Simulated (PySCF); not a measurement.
# HNC (hydrogen isocyanide) at CCSD(T)/STO-3G

What is the energy change on altering one bond length of HNC (hydrogen isocyanide) at CCSD(T)/STO-3G? Input form: a Python script.

The calculation is run with PySCF 2.14.0.

18 further runs of the same task are left out: 7 that didn't finish, 11 set aside as unsound or not needed.

**Experimental background.**

For gaseous hydrogen isocyanide in its ground vibrational state, the rotational constant B of HN¹³C is 43545.6000 ± 0.0047 MHz (one standard deviation), from a fit that combines the J = 1–0 frequency observed in the dark cloud LDN 1512 with laboratory data [1]. Hyperfine structure in the same astronomical transition gives ¹⁴N quadrupole couplings eQq of 272.5 ± 5.1 kHz for HN¹³C, with the other hyperfine parameters held fixed, and 288.2 ± 7.1 kHz for DNC [1]. An earlier laboratory value for HNC, quoted in the same paper, is 264.5 ± 4.6 kHz, which agrees with that for HN¹³C within the uncertainties [1]. Deuteration alters the zero-point averaging, which may explain part of the higher DNC value. The deuterium coupling in DNC is 265.9 ± 8.3 kHz [1].

A weak emission band near 3650 cm⁻¹, recovered by spectral reconstruction after photolysis of methyl cyanoformate at 193 nm, is tentatively assigned to the N–H stretch [2]. Anharmonicity places this fundamental roughly 170 cm⁻¹ below the harmonic wavenumber. The N–C stretch lies at 2027.6 cm⁻¹ in solid argon at 5 K, with a matrix-site variant at 2023.5 cm⁻¹ that weakens on annealing [4]. Circumstellar HNC around V4334 Sgr absorbs at 21.61 µm [3], a position that matches the bending fundamental, near 460 cm⁻¹.

Sources

[1] "Hyperfine structure in the J = 1-0 transitions of DCO+, DNC, and HN13C: astronomical observations and quantum-chemical calculations" (2009, arXiv:0909.0390)
[2] "Predissociation of methyl cyanoformate: The HCN and HNC channels" (2016, arXiv:1606.06230)
[3] "The infrared view of dust and molecules around V4334 Sgr (Sakurai's Object): a 20-year retrospective" (2020, arXiv:2002.00907)
[4] "Cyanides, Isocyanides, and Hydrides of Zn, Cd and Hg from Metal Atom and HCN Reactions: Matrix Infrared Spectra and Electronic Structure Calculations" (2021, doi:10.1002/cphc.202100011)

This is context; the session makes no direct comparison.

**1. The structure to begin with**

The species is HNC (3 atoms), meant as a singlet with charge 0. As SMILES, `[C-]#[NH+]`. The shape is that of a GFN2-xTB optimisation.

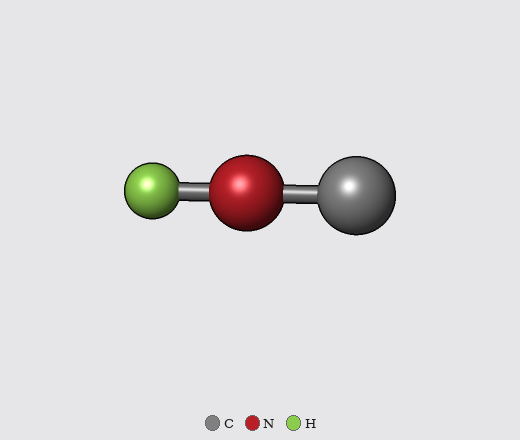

The structure, seen from a chosen angle (carbon grey, nitrogen red, hydrogen green).

**2. A single-point energy at CCSD(T)/STO-3G**

Input file input.py:

```python
# hydrogen isocyanide
from pyscf import gto, cc

system = gto.M(
    atom='''
C     -1.174899     1.664943    -0.455178
N      0.057221    -0.080219     0.022242
H      1.117679    -1.584724     0.432936
''',
    spin=0,
    basis='sto-3g',
    unit='bohr',
    verbose=4,
    max_memory=1860,
    charge=0,
)

calc0 = system.RHF()
calc0.conv_tol = 1e-10
calc0.kernel()
if not calc0.converged:
    calc0 = calc0.newton().run(calc0.mo_coeff, calc0.mo_occ)

mycc = cc.CCSD(calc0, frozen=2)
mycc.kernel()
e_t = mycc.ccsd_t()
energy = mycc.e_tot + e_t
print('E = %.10f Eh' % energy)
```

Launch:

```sh
OMP_NUM_THREADS=1 python input.py
```

Standard output:

```text
PySCF version 2.14.0

[INPUT] num. atoms = 3
[INPUT] num. electrons = 14
[INPUT] charge = 0
[INPUT] spin (= nelec alpha-beta = 2S) = 0
[INPUT] symmetry False subgroup None
[INPUT] Mole.unit = bohr
[INPUT] Symbol           X                Y                Z      unit          X                Y                Z       unit  Magmom
[INPUT]  1 C     -0.621729775933   0.881049893081  -0.240869824512 AA   -1.174899000000   1.664943000000  -0.455178000000 Bohr   0.0
[INPUT]  2 N      0.030280049186  -0.042450066683   0.011769959525 AA    0.057221000000  -0.080219000000   0.022242000000 Bohr   0.0
[INPUT]  3 H      0.591450255924  -0.838599826398   0.229099864987 AA    1.117679000000  -1.584724000000   0.432936000000 Bohr   0.0

nuclear repulsion = 24.3710997164766
number of shells = 7
number of NR pGTOs = 33
number of NR cGTOs = 11
basis = sto-3g
ecp = {}

******** <class 'pyscf.scf.hf.RHF'> ********
method = RHF
initial guess = minao
damping factor = 0
level_shift factor = 0
DIIS = <class 'pyscf.scf.diis.CDIIS'>
diis_start_cycle = 1
diis_space = 8
diis_damp = 0
SCF conv_tol = 1e-10
SCF conv_tol_grad = None
SCF max_cycles = 50
direct_scf = True
direct_scf_tol = 1e-13
Set gradient conv threshold to 1e-05
Initial guess from minao.
init E= -91.877836214242
  HOMO = -0.278893998953122  LUMO = 0.225286956068218  gap/eV = 13.71946
cycle= 1 E= -91.6374740869769  delta_E= 0.24  |g|= 0.121  |ddm|=  2.4
  HOMO = -0.389577049538247  LUMO = 0.376541397994574  gap/eV = 20.84714
cycle= 2 E= -91.6432542137168  delta_E= -0.00578  |g|= 0.0329  |ddm|= 0.277
  HOMO = -0.393645062617977  LUMO = 0.369729511386616  gap/eV = 20.77248
cycle= 3 E= -91.6437506946545  delta_E= -0.000496  |g|= 0.0189  |ddm|= 0.0863
  HOMO = -0.398345580000355  LUMO = 0.36873476126775  gap/eV = 20.87332
cycle= 4 E= -91.6438461075509  delta_E= -9.54e-05  |g|= 0.00266  |ddm|= 0.0285
  HOMO = -0.397770080006651  LUMO = 0.369486696337996  gap/eV = 20.87812
cycle= 5 E= -91.6438509996012  delta_E= -4.89e-06  |g|= 0.000635  |ddm|= 0.00992
  HOMO = -0.397853126103449  LUMO = 0.369504196048146  gap/eV = 20.88086
cycle= 6 E= -91.6438511184572  delta_E= -1.19e-07  |g|= 5.19e-05  |ddm|= 0.00134
  HOMO = -0.397871783027997  LUMO = 0.369488461315188  gap/eV = 20.88094
cycle= 7 E= -91.6438511191526  delta_E= -6.95e-10  |g|= 1.16e-06  |ddm|= 8.31e-05
  HOMO = -0.397872651790466  LUMO = 0.369487785484361  gap/eV = 20.88094
cycle= 8 E= -91.6438511191529  delta_E= -2.98e-13  |g|= 1.01e-07  |ddm|= 1.81e-06
  HOMO = -0.397872659398442  LUMO = 0.369487776929145  gap/eV = 20.88094
Extra cycle  E= -91.643851119153  delta_E= -1.42e-13  |g|= 3.83e-08  |ddm|= 1.41e-07
converged SCF energy = -91.643851119153

******** <class 'pyscf.cc.ccsd.CCSD'> ********
CC2 = 0
CCSD nocc = 5, nmo = 9
frozen orbitals 2
max_cycle = 50
direct = 0
conv_tol = 1e-07
conv_tol_normt = 1e-05
diis_space = 6
diis_start_cycle = 0
diis_start_energy_diff = 1e+09
Init t2, MP2 energy = -91.7691447882269  E_corr(MP2) -0.125293669073868
Init E_corr(CCSD) = -0.125293669073868
cycle = 1  E_corr(CCSD) = -0.126884356668633  dE = -0.00159068759  norm(t1,t2) = 0.0622789
cycle = 2  E_corr(CCSD) = -0.134225009373957  dE = -0.00734065271  norm(t1,t2) = 0.0200913
cycle = 3  E_corr(CCSD) = -0.135390585905046  dE = -0.00116557653  norm(t1,t2) = 0.00849821
cycle = 4  E_corr(CCSD) = -0.13673237888534  dE = -0.00134179298  norm(t1,t2) = 0.00358325
cycle = 5  E_corr(CCSD) = -0.136759582634964  dE = -2.72037496e-05  norm(t1,t2) = 0.000719141
cycle = 6  E_corr(CCSD) = -0.136750761883161  dE = 8.8207518e-06  norm(t1,t2) = 0.00010773
cycle = 7  E_corr(CCSD) = -0.136751098691913  dE = -3.36808753e-07  norm(t1,t2) = 3.34902e-05
cycle = 8  E_corr(CCSD) = -0.136751060784103  dE = 3.79078107e-08  norm(t1,t2) = 1.13957e-05
cycle = 9  E_corr(CCSD) = -0.136750992423934  dE = 6.83601688e-08  norm(t1,t2) = 2.92977e-06
CCSD converged
E(CCSD) = -91.78060211157693  E_corr = -0.1367509924239339
CCSD(T) correction = -0.00532183442051302
E = -91.7859239460 Eh
```

Wall time 1.3 s (1 thread of Arm Neoverse V1, shared host); peak memory 0.12 GiB.

**3. The distorted shape at the same level**

Input file job.py:

```python
from pyscf import gto, cc

mol = gto.Mole()
mol.atom = '''
C     -2.160547     3.061003    -0.837096
N      0.057221    -0.080219     0.022242
H      1.117679    -1.584724     0.432936
'''
mol.unit = 'bohr'
mol.max_memory = 1860
mol.basis = 'sto-3g'
mol.verbose = 4
mol.build()

hf = mol.RHF()
hf.conv_tol = 1e-10
hf.kernel()
if not hf.converged:
    hf = hf.newton().run(hf.mo_coeff, hf.mo_occ)

mycc = cc.CCSD(hf, frozen=2)
mycc.kernel()
e_t = mycc.ccsd_t()
e_final = mycc.e_tot + e_t
print('E = %.10f Eh' % e_final)
```

Launch:

```sh
OMP_NUM_THREADS=1 python job.py
```

Standard output:

```text
PySCF version 2.14.0

[INPUT] num. atoms = 3
[INPUT] num. electrons = 14
[INPUT] charge = 0
[INPUT] spin (= nelec alpha-beta = 2S) = 0
[INPUT] symmetry False subgroup None
[INPUT] Mole.unit = bohr
[INPUT] Symbol           X                Y                Z      unit          X                Y                Z       unit  Magmom
[INPUT]  1 C     -1.143312235522   1.619813030158  -0.442972126552 AA   -2.160547000000   3.061003000000  -0.837096000000 Bohr   0.0
[INPUT]  2 N      0.030280049186  -0.042450066683   0.011769959525 AA    0.057221000000  -0.080219000000   0.022242000000 Bohr   0.0
[INPUT]  3 H      0.591450255924  -0.838599826398   0.229099864987 AA    1.117679000000  -1.584724000000   0.432936000000 Bohr   0.0

nuclear repulsion = 15.4012173140407
number of shells = 7
number of NR pGTOs = 33
number of NR cGTOs = 11
basis = sto-3g
ecp = {}

******** <class 'pyscf.scf.hf.RHF'> ********
method = RHF
initial guess = minao
damping factor = 0
level_shift factor = 0
DIIS = <class 'pyscf.scf.diis.CDIIS'>
diis_start_cycle = 1
diis_space = 8
diis_damp = 0
SCF conv_tol = 1e-10
SCF conv_tol_grad = None
SCF max_cycles = 50
direct_scf = True
direct_scf_tol = 1e-13
Set gradient conv threshold to 1e-05
[... 1 set-up line as earlier in the session ...]
init E= -90.680124202923
  HOMO = -0.140564902824696  LUMO = 0.0785974006016557  gap/eV = 5.96371
cycle= 1 E= -90.3520640622669  delta_E= 0.328  |g|= 0.938  |ddm|= 2.22
  HOMO = -0.293775013682412  LUMO = 0.240858229207247  gap/eV = 14.54811
cycle= 2 E= -85.7956202882536  delta_E= 4.56  |g|= 2.35  |ddm|= 4.52
  HOMO = -0.100142391251099  LUMO = 0.0987446220986309  gap/eV = 5.41199
cycle= 3 E= -90.8752192013904  delta_E= -5.08  |g|= 0.675  |ddm|=  4.1
  HOMO = -0.129824435814678  LUMO = 0.111299086293331  gap/eV = 6.56131
cycle= 4 E= -90.860567469099  delta_E= 0.0147  |g|= 0.695  |ddm|= 0.0334
  HOMO = -0.127489899450062  LUMO = 0.104685264274394  gap/eV = 6.31781
cycle= 5 E= -91.0636194319836  delta_E= -0.203  |g|= 0.195  |ddm|= 0.648
  HOMO = -0.172156682101425  LUMO = 0.135224417267894  gap/eV = 8.36427
cycle= 6 E= -90.9892806593728  delta_E= 0.0743  |g|= 0.629  |ddm|= 0.771
  HOMO = -0.158895646329711  LUMO = 0.116512764136637  gap/eV = 7.49424
cycle= 7 E= -91.0282575570639  delta_E= -0.039  |g|= 0.494  |ddm|= 0.135
  HOMO = -0.164005586342394  LUMO = 0.120626508917021  gap/eV = 7.74523
cycle= 8 E= -91.0790558682433  delta_E= -0.0508  |g|= 0.232  |ddm|= 0.25
  HOMO = -0.170665282203059  LUMO = 0.126195099318745  gap/eV = 8.07798
cycle= 9 E= -91.0935750552171  delta_E= -0.0145  |g|= 0.0682  |ddm|= 0.194
  HOMO = -0.173614757088716  LUMO = 0.129102961180725  gap/eV = 8.23737
cycle= 10 E= -91.09495085558  delta_E= -0.00138  |g|= 0.0204  |ddm|= 0.0738
  HOMO = -0.174588952691874  LUMO = 0.129953128774452  gap/eV = 8.28701
cycle= 11 E= -91.0950725551822  delta_E= -0.000122  |g|= 0.00562  |ddm|= 0.0315
  HOMO = -0.174436351349825  LUMO = 0.129777266140281  gap/eV = 8.27807
cycle= 12 E= -91.0950818081457  delta_E= -9.25e-06  |g|= 0.000605  |ddm|= 0.00459
  HOMO = -0.174385191268237  LUMO = 0.129745874373793  gap/eV = 8.27583
cycle= 13 E= -91.0950819760488  delta_E= -1.68e-07  |g|= 4.23e-05  |ddm|= 0.00157
  HOMO = -0.174385985396348  LUMO = 0.129745306315362  gap/eV = 8.27583
cycle= 14 E= -91.0950819782125  delta_E= -2.16e-09  |g|= 3.51e-05  |ddm|= 0.000114
  HOMO = -0.174385975444162  LUMO = 0.12974165450483  gap/eV = 8.27573
cycle= 15 E= -91.0950819766625  delta_E= 1.55e-09  |g|= 6.75e-05  |ddm|= 0.00013
  HOMO = -0.174387100159792  LUMO = 0.129745255080261  gap/eV = 8.27586
cycle= 16 E= -91.0950819845912  delta_E= -7.93e-09  |g|= 1.37e-05  |ddm|= 0.000711
  HOMO = -0.174387956133305  LUMO = 0.129745522425051  gap/eV = 8.27589
cycle= 17 E= -91.0950819851526  delta_E= -5.61e-10  |g|= 2.57e-06  |ddm|= 0.0002
  HOMO = -0.174388072197229  LUMO = 0.12974558926893  gap/eV = 8.27590
cycle= 18 E= -91.0950819851795  delta_E= -2.69e-11  |g|= 7.96e-07  |ddm|= 3.99e-05
  HOMO = -0.174388087918644  LUMO = 0.12974551267542  gap/eV = 8.27590
Extra cycle  E= -91.0950819851799  delta_E= -3.69e-13  |g|= 1.3e-06  |ddm|= 2.72e-06
converged SCF energy = -91.0950819851799

******** <class 'pyscf.cc.ccsd.CCSD'> ********
CC2 = 0
CCSD nocc = 5, nmo = 9
frozen orbitals 2
max_cycle = 50
direct = 0
conv_tol = 1e-07
conv_tol_normt = 1e-05
diis_space = 6
diis_start_cycle = 0
diis_start_energy_diff = 1e+09
Init t2, MP2 energy = -91.6275615044807  E_corr(MP2) -0.532479519300778
Init E_corr(CCSD) = -0.532479519300796
cycle = 1  E_corr(CCSD) = 0.158109755851665  dE = 0.690589275  norm(t1,t2) = 0.757627
cycle = 2  E_corr(CCSD) = -0.121717051419125  dE = -0.279826807  norm(t1,t2) = 1.65778
cycle = 3  E_corr(CCSD) = -0.700889821848101  dE = -0.57917277  norm(t1,t2) = 0.582162
cycle = 4  E_corr(CCSD) = -0.515088540009268  dE = 0.185801282  norm(t1,t2) = 1.3003
cycle = 5  E_corr(CCSD) = -0.443175786104353  dE = 0.0719127539  norm(t1,t2) = 0.960027
cycle = 6  E_corr(CCSD) = -0.433250441677174  dE = 0.00992534443  norm(t1,t2) = 0.634867
cycle = 7  E_corr(CCSD) = -0.429968153359908  dE = 0.00328228832  norm(t1,t2) = 0.529303
cycle = 8  E_corr(CCSD) = -0.337480568556381  dE = 0.0924875848  norm(t1,t2) = 0.500231
cycle = 9  E_corr(CCSD) = -0.272760635317488  dE = 0.0647199332  norm(t1,t2) = 0.123464
cycle = 10  E_corr(CCSD) = -0.231357177112807  dE = 0.0414034582  norm(t1,t2) = 0.412245
cycle = 11  E_corr(CCSD) = -0.336047950602175  dE = -0.104690773  norm(t1,t2) = 0.569707
cycle = 12  E_corr(CCSD) = -0.359044794775038  dE = -0.0229968442  norm(t1,t2) = 0.284011
cycle = 13  E_corr(CCSD) = -0.445873658884501  dE = -0.0868288641  norm(t1,t2) = 0.284971
cycle = 14  E_corr(CCSD) = -0.382095055203815  dE = 0.0637786037  norm(t1,t2) = 0.132102
cycle = 15  E_corr(CCSD) = -0.436394658142341  dE = -0.0542996029  norm(t1,t2) = 0.0492282
cycle = 16  E_corr(CCSD) = -0.427508652140634  dE = 0.008886006  norm(t1,t2) = 0.0162782
cycle = 17  E_corr(CCSD) = -0.428204901657813  dE = -0.000696249517  norm(t1,t2) = 0.00939485
cycle = 18  E_corr(CCSD) = -0.430538850995642  dE = -0.00233394934  norm(t1,t2) = 0.00516062
cycle = 19  E_corr(CCSD) = -0.430501114287301  dE = 3.77367083e-05  norm(t1,t2) = 0.00253073
cycle = 20  E_corr(CCSD) = -0.430595399871429  dE = -9.42855841e-05  norm(t1,t2) = 0.000490652
cycle = 21  E_corr(CCSD) = -0.430562970691522  dE = 3.24291799e-05  norm(t1,t2) = 8.83453e-05
cycle = 22  E_corr(CCSD) = -0.430572454342204  dE = -9.48365068e-06  norm(t1,t2) = 2.74083e-05
cycle = 23  E_corr(CCSD) = -0.43057049243094  dE = 1.96191126e-06  norm(t1,t2) = 1.51976e-05
cycle = 24  E_corr(CCSD) = -0.430573720975044  dE = -3.2285441e-06  norm(t1,t2) = 9.3816e-06
cycle = 25  E_corr(CCSD) = -0.430573009958921  dE = 7.11016123e-07  norm(t1,t2) = 6.53978e-06
cycle = 26  E_corr(CCSD) = -0.43057067490363  dE = 2.33505529e-06  norm(t1,t2) = 4.88767e-06
cycle = 27  E_corr(CCSD) = -0.430571328670429  dE = -6.53766799e-07  norm(t1,t2) = 1.87236e-06
cycle = 28  E_corr(CCSD) = -0.430570920048827  dE = 4.08621603e-07  norm(t1,t2) = 1.24618e-06
cycle = 29  E_corr(CCSD) = -0.430570744609585  dE = 1.75439242e-07  norm(t1,t2) = 4.21099e-07
cycle = 30  E_corr(CCSD) = -0.430570793881852  dE = -4.92722674e-08  norm(t1,t2) = 2.60805e-07
CCSD converged
E(CCSD) = -91.52565277906177  E_corr = -0.4305707938818525
CCSD(T) correction = -0.0557345888628271
E = -91.5813873679 Eh
```

Wall time 0.94 s (1 thread of Arm Neoverse V1, shared host); peak memory 0.12 GiB.

**4. What came out**

Level: CCSD(T)/STO-3G, 2 core orbitals frozen.

| quantity | value |
| --- | --- |
| first shape: total energy | -91.78592 Eh |
| first shape: dipole moment (Hartree–Fock density) | 2.47 D |
| first shape: HOMO energy (Hartree–Fock orbitals) | -10.83 eV |
| first shape: LUMO energy (Hartree–Fock orbitals) | 10.05 eV |
| first shape: HOMO–LUMO gap (Hartree–Fock orbitals) | 20.88 eV |
| first shape: correlation energy (2 core orbitals frozen) | -142.1 mEh |
| first shape: (T) correction | -5.32 mEh |
| first shape: T1 diagnostic | 0.020 |
| distorted shape: total energy | -91.58139 Eh |
| distorted shape: dipole moment (Hartree–Fock density) | 0.55 D |
| distorted shape: HOMO energy (Hartree–Fock orbitals) | -4.75 eV |
| distorted shape: LUMO energy (Hartree–Fock orbitals) | 3.53 eV |
| distorted shape: HOMO–LUMO gap (Hartree–Fock orbitals) | 8.28 eV |
| distorted shape: correlation energy (2 core orbitals frozen) | -486.3 mEh |
| distorted shape: (T) correction | -55.73 mEh |
| distorted shape: T1 diagnostic | 0.078 |
| energy change with the C1–N2 bond stretched from 1.158 to 2.085 Å | 5.566 eV |

In words: With the C1–N2 bond stretched from 1.158 to 2.085 Å the energy rises by 5.57 eV (537 kJ/mol). The first shape isn't relaxed at this level, so the change isn't measured from a minimum. A restricted reference can't describe the breaking bond well at this length. The minimal basis adds a large error of its own. The triples (first shape) make up 3.7 % of the correlation energy. The T1 diagnostic (distorted shape) of 0.078 is above the customary mark for such species, so a single reference may not serve. The triples (distorted shape) make up 11.5 % of the correlation energy.
